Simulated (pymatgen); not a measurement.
# Diffraction lines of CeGaGe

CeGaGe is tetragonal, space group I4₁md (No. 109). The neutron powder pattern was calculated from the crystal structure from 5° to 55° for neutrons of 1.5402 Å (kinematic theory, the nuclei alone scatter, B factors of 0.2 to 0.3 Å²). Lines under 0.5 % of the strongest are left out.

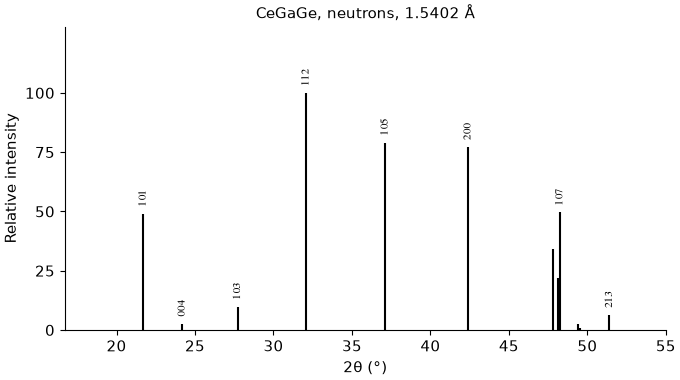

**Which spacing of lattice planes gives the strongest line?** d = λ / (2 sin θ) = 1.5402 / (2 × sin 16.040°) = 2.787 Å; the planes are (112).

**(200) stands at 42.40° and (004) at 24.18°. What are a and c of this tetragonal cell?** (200) gives a = d√(h² + k²) = 2.130 × 2.000 = 4.26 Å; (004) gives c = 4d = 4 × 3.676 = 14.70 Å.

**Where would the line at 47.79° stand with neutrons of 2.4 Å?** The spacing stays at 1.901 Å, so sin θ = 2.4 / (2 × 1.901) = 0.6312 and 2θ = 78.3°.

Measured cost: 2.8 s on 1 thread of Arm Neoverse N1, shared host (pymatgen, neutron powder pattern, CeGaGe).
